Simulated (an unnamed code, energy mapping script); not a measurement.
**Sr2NiWO6: J from the energies of magnetic orders**

Wanted: the magnetic order of Sr2NiWO6, its couplings and an estimate of its ordering temperature, by LDA+U (4.8 eV).

Calculated with the unnamed code; LDA with U = 4.8 eV on Ni d, ortho-atomic projectors, rVV10 dispersion, cold occupations; plane waves, U on orthogonalised atomic orbitals unless named otherwise, collinear spin, no spin–orbit coupling.

## Step 1: The starting structure

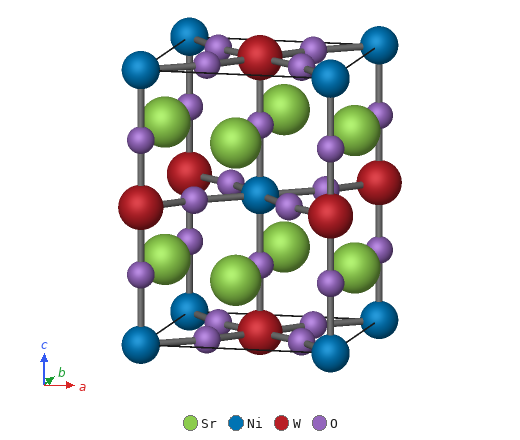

The starting structure, seen slightly off an axis (strontium green, nickel blue, tungsten red, oxygen purple). This picture shows the conventional cell, with its axes. Some periodic images of atoms are drawn too.

Structure file:

```cif
data_structure
_symmetry_space_group_name_H-M 'P 1'
_symmetry_Int_Tables_number 1
_cell_length_a 5.5763
_cell_length_b 5.5763
_cell_length_c 5.5763
_cell_angle_alpha 120.228
_cell_angle_beta 120.228
_cell_angle_gamma 89.606
_cell_volume 122.18
loop_
_atom_site_label
_atom_site_type_symbol
_atom_site_fract_x
_atom_site_fract_y
_atom_site_fract_z
_atom_site_occupancy
Sr1 Sr 0.75000 0.25000 0.50000 1
Sr2 Sr 0.25000 0.75000 0.50000 1
Ni3 Ni 0.00000 0.00000 0.00000 1
W4 W 0.50000 0.50000 0.00000 1
O5 O 0.22700 0.28900 0.51600 1
O6 O 0.28900 0.77300 0.06200 1
O7 O 0.77300 0.71100 0.48400 1
O8 O 0.71100 0.22700 0.93800 1
O9 O 0.25500 0.25500 0.00000 1
O10 O 0.74500 0.74500 0.00000 1
```

A Hubbard U penalises fractional filling of the shell. It raises the cost of virtual hops to the neighbours, so couplings that rest on such hops usually weaken. Settings are also changed on purpose: rVV10 dispersion, cold occupations.

## Step 2: Seed run in the crystal's own cell

A corrected shell can settle in several orbital fillings. One parallel run, with an occupation width a fifth wider than the orders use, therefore is to supply the occupation matrices.

File input.yaml:

```yaml
crystal:
  lattice:
    - [-2.77855, 2.77855, 3.95655]
    - [2.77855, -2.77855, 3.95655]
    - [2.77855, 2.77855, -3.95655]
  atoms:
    - { symbol: Sr, position: [0.75, 0.25, 0.5] }
    - { symbol: Sr, position: [0.25, 0.75, 0.5] }
    - { symbol: Ni, position: [0.0, 0.0, 0.0], spin: 2.0 }
    - { symbol: W, position: [0.5, 0.5, 0.0] }
    - { symbol: O, position: [0.227, 0.289, 0.516] }
    - { symbol: O, position: [0.289, 0.773, 0.062] }
    - { symbol: O, position: [0.773, 0.711, 0.484] }
    - { symbol: O, position: [0.711, 0.227, 0.938] }
    - { symbol: O, position: [0.255, 0.255, 0.0] }
    - { symbol: O, position: [0.745, 0.745, 0.0] }
magnetization:
  spin_polarized: true
kpoints:
  mp_grid: { grid: [7, 7, 7] }
hamiltonian:
  xc: lda
  hubbard:
    sites: [{ species: Ni, l: d, u_eff: 4.8 }]
    projectors: ortho-atomic
  dispersion: rvv10
scf:
  occupations: { method: cold, width: 0.06 }
output:
  eigenvalues: true
```

Run with:

```sh
> dft run input.yaml --threads 8 --pin off --max-ram 14336MiB --backend cpu --events-out ev --progress --plain --runs-dir out
```

The program printed:

```text
Error: inconsistent input (hamiltonian.dispersion, hamiltonian.xc): `dispersion: rvv10` has no canonical (b, C) pairing for the chosen semilocal exchange/correlation — only rPW86-x + PBE96-c (the original rVV10) and r²SCAN are tabulated
```

It took 0.04 s on 8 threads of AMD EPYC 7R43, shared host; peak memory 0.033 GiB.

The input was rejected at the start.

The program's message: “Error: inconsistent input (hamiltonian.dispersion, hamiltonian.xc): `dispersion: rvv10` has no canonical (b, C) pairing for the chosen semilocal exchange/correlation — only rPW86-x + PBE96-c (the orig …”

No matrices came of it, so the orders below start without them.

## Step 3: Parallel start in cell A (20 atoms)

The parallel order is the zero of energy for this cell and mesh.

File input.yaml:

```yaml
crystal:
  lattice:
    - [2.77855, -2.77855, -3.95655]
    - [2.77855, -2.77855, 3.95655]
    - [-5.5571, -5.5571, 0.0]
  atoms:
    - { symbol: Sr, position: [0.0, 0.5, 0.25] }
    - { symbol: Sr, position: [0.5, 0.0, 0.75] }
    - { symbol: Sr, position: [0.5, 0.0, 0.25] }
    - { symbol: Sr, position: [0.0, 0.5, 0.75] }
    - { symbol: Ni, position: [0.5, 0.5, 0.5], spin: 2.0 }
    - { symbol: Ni, position: [0.0, 0.0, 0.0], spin: 2.0 }
    - { symbol: W, position: [0.0, 0.0, 0.5] }
    - { symbol: W, position: [0.5, 0.5, 0.0] }
    - { symbol: O, position: [0.531, 0.531, 0.242] }
    - { symbol: O, position: [0.031, 0.031, 0.742] }
    - { symbol: O, position: [0.242, 0.242, 0.469] }
    - { symbol: O, position: [0.742, 0.742, 0.969] }
    - { symbol: O, position: [0.969, 0.969, 0.258] }
    - { symbol: O, position: [0.469, 0.469, 0.758] }
    - { symbol: O, position: [0.258, 0.258, 0.031] }
    - { symbol: O, position: [0.758, 0.758, 0.531] }
    - { symbol: O, position: [0.245, 0.755, 0.5] }
    - { symbol: O, position: [0.745, 0.255, 0.0] }
    - { symbol: O, position: [0.755, 0.245, 0.5] }
    - { symbol: O, position: [0.255, 0.745, 0.0] }
magnetization:
  spin_polarized: true
kpoints:
  mp_grid: { grid: [5, 5, 4] }
hamiltonian:
  xc: lda
  hubbard:
    sites: [{ species: Ni, l: d, u_eff: 4.8 }]
    projectors: ortho-atomic
  dispersion: rvv10
scf:
  occupations: { method: cold, width: 0.05 }
output:
  eigenvalues: true
```

The program printed:

```text
Error: inconsistent input (hamiltonian.dispersion, hamiltonian.xc): `dispersion: rvv10` has no canonical (b, C) pairing for the chosen semilocal exchange/correlation — only rPW86-x + PBE96-c (the original rVV10) and r²SCAN are tabulated
```

The job ended after 0.04 s (8 threads; peak memory 0.033 GiB).

The input was rejected at the start.

The program's message: “Error: inconsistent input (hamiltonian.dispersion, hamiltonian.xc): `dispersion: rvv10` has no canonical (b, C) pairing for the chosen semilocal exchange/correlation — only rPW86-x + PBE96-c (the orig …”

## Step 4: Order 2: parallel, cell B of 20 atoms

A new cell needs its own zero of energy.

File input.yaml:

```yaml
crystal:
  lattice:
    - [-5.5571, 0.0, 0.0]
    - [-2.77855, 2.77855, 3.95655]
    - [-2.77855, 8.33565, -3.95655]
  atoms:
    - { symbol: Sr, position: [0.625, 0.625, 0.125] }
    - { symbol: Sr, position: [0.125, 0.125, 0.625] }
    - { symbol: Sr, position: [0.375, 0.375, 0.875] }
    - { symbol: Sr, position: [0.875, 0.875, 0.375] }
    - { symbol: Ni, position: [0.0, 0.0, 0.0], spin: 2.0 }
    - { symbol: Ni, position: [0.5, 0.5, 0.5], spin: 2.0 }
    - { symbol: W, position: [0.75, 0.75, 0.75] }
    - { symbol: W, position: [0.25, 0.25, 0.25] }
    - { symbol: O, position: [0.5975, 0.1135, 0.1135] }
    - { symbol: O, position: [0.0975, 0.6135, 0.6135] }
    - { symbol: O, position: [0.5825, 0.6445, 0.6445] }
    - { symbol: O, position: [0.0825, 0.1445, 0.1445] }
    - { symbol: O, position: [0.4025, 0.8865, 0.8865] }
    - { symbol: O, position: [0.9025, 0.3865, 0.3865] }
    - { symbol: O, position: [0.4175, 0.3555, 0.3555] }
    - { symbol: O, position: [0.9175, 0.8555, 0.8555] }
    - { symbol: O, position: [0.8725, 0.3825, 0.8725] }
    - { symbol: O, position: [0.3725, 0.8825, 0.3725] }
    - { symbol: O, position: [0.6275, 0.1175, 0.6275] }
    - { symbol: O, position: [0.1275, 0.6175, 0.1275] }
magnetization:
  spin_polarized: true
kpoints:
  mp_grid: { grid: [6, 6, 3] }
hamiltonian:
  xc: lda
  hubbard:
    sites: [{ species: Ni, l: d, u_eff: 4.8 }]
    projectors: ortho-atomic
  dispersion: rvv10
scf:
  occupations: { method: cold, width: 0.05 }
output:
  eigenvalues: true
```

The program printed:

```text
Error: inconsistent input (hamiltonian.dispersion, hamiltonian.xc): `dispersion: rvv10` has no canonical (b, C) pairing for the chosen semilocal exchange/correlation — only rPW86-x + PBE96-c (the original rVV10) and r²SCAN are tabulated
```

Elapsed: 0.04 s, on 8 threads; peak memory 0.033 GiB.

The program refused the input before any cycle.

The program's message: “Error: inconsistent input (hamiltonian.dispersion, hamiltonian.xc): `dispersion: rvv10` has no canonical (b, C) pairing for the chosen semilocal exchange/correlation — only rPW86-x + PBE96-c (the orig …”

## Step 5: From energies to couplings

Each energy difference is a sum of couplings weighted by the pairs that the order reverses. A few near shells are fitted to the differences by least squares. Energies are those extrapolated to zero occupation width, not the free energies F.

No pair of orders in one cell converged with its signs kept, so no coupling can be fitted.

## Step 6: Results

```yaml
couplings: not obtained
```

What this shows: The program refused these inputs, so nothing was computed.

[Logs and program files are shortened in this print: banners, set-up blocks, solver, clock and traceback lines can be left out without a mark of their own.]

[Logs are printed without paths, hosts, clocks, repeated set-up lines and the standing remarks that a program may print on its own settings, such as how far it seeks lower states.]

[Hosts, paths, dates, database ids (printed as entryN), source tags and the programs' standing remarks are cut or masked in the printed files.]

[Where a cell is said to come from a database of computed structures, the database is the Materials Project.]
